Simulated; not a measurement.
# ZnCdSe₂: band gap under pressure

ZnCdSe₂ in the trigonal space group R3m; a = 4.129 Å and c = 20.431 Å. The cell was relaxed at a row of set volumes; bands by the unnamed code with PBEsol.

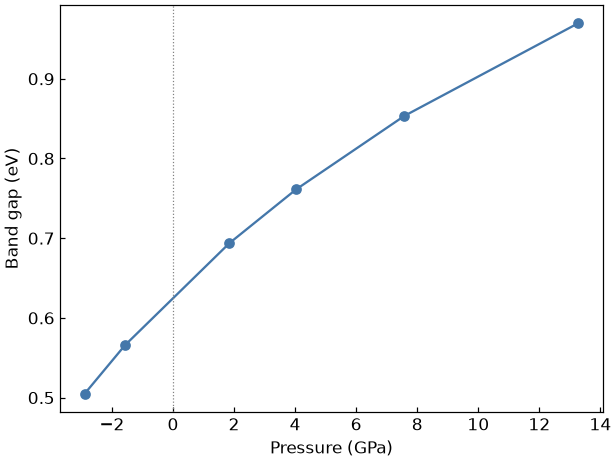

Near zero pressure the gap widens by about 37 meV/GPa. At 13.3 GPa it has come to 0.97 eV. The curve flattens towards high pressure. Negative pressure stands for a crystal that is stretched. The gap itself is probably too small, as PBEsol gaps mostly are. The runs have no spin–orbit coupling. The structure is taken as given: this run doesn't tell whether it is the form that the compound takes at room conditions.

Unless a measurement is named, the values are calculated.

Wall times in the study that this comes from, which may hold more runs than are used here (unnamed code, PBEsol, ZnCdSe2, 4 atoms, cutoff 420 eV), all on 4 threads of Intel Xeon Platinum 8559C (Emerald Rapids), shared host:

| run | k-mesh | dense mesh | runs | wall time |
| --- | --- | --- | --- | --- |
| SCF | 6×6×6 | – | 1 | 2.6 s |
| cell relaxation | 12×12×12 | – | 8 | 51 s to 1.7 min each |
| SCF, dense-mesh levels and bands, from a saved state | 12×12×12 | 12×12×12 | 6 | 20 to 22 s each |
| SCF and states at listed k-points, from a saved state | 12×12×12 | – | 6 | 15 to 18 s each |
